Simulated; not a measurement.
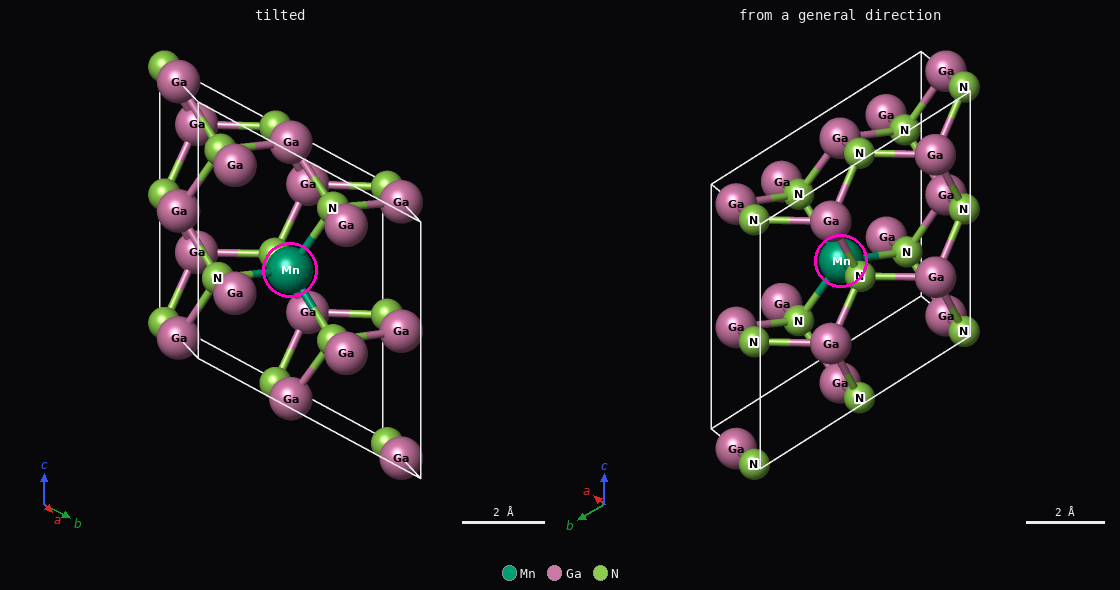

View slightly off an axis and from a general direction, drawn as a ball-and-stick model. The frame is the supercell; atoms at its boundary are shown with their periodic copies. The host is GaN, in a cell of 16 sites, and the cell carries a charge of -1. A ring marks the defect's site.

**Spot the defect.**

Manganese on a gallium site (a substitutional impurity). It is bonded to four N in a tetrahedral arrangement at about 2.0 Å.

Calculation details: DFT PBE, scalar-relativistic, plane waves, PAW; plane waves up to 420 eV, a 3×3×3 k-point mesh, Gaussian smearing of 0.01 eV, collinear spins.

**Is there a net moment in the defective cell?**

Yes, 5.0 μB in the cell.

The atoms were relaxed in the host's cell with the program, DFT PBE, scalar-relativistic, plane waves, PAW.

Time and hardware: the PBE relaxation behind this (16 atoms in its input) took 74 s of wall time on 4 threads of AMD EPYC (Zen 3), with a peak memory of 0.95 GiB. The machine was shared, and the program was a development build.
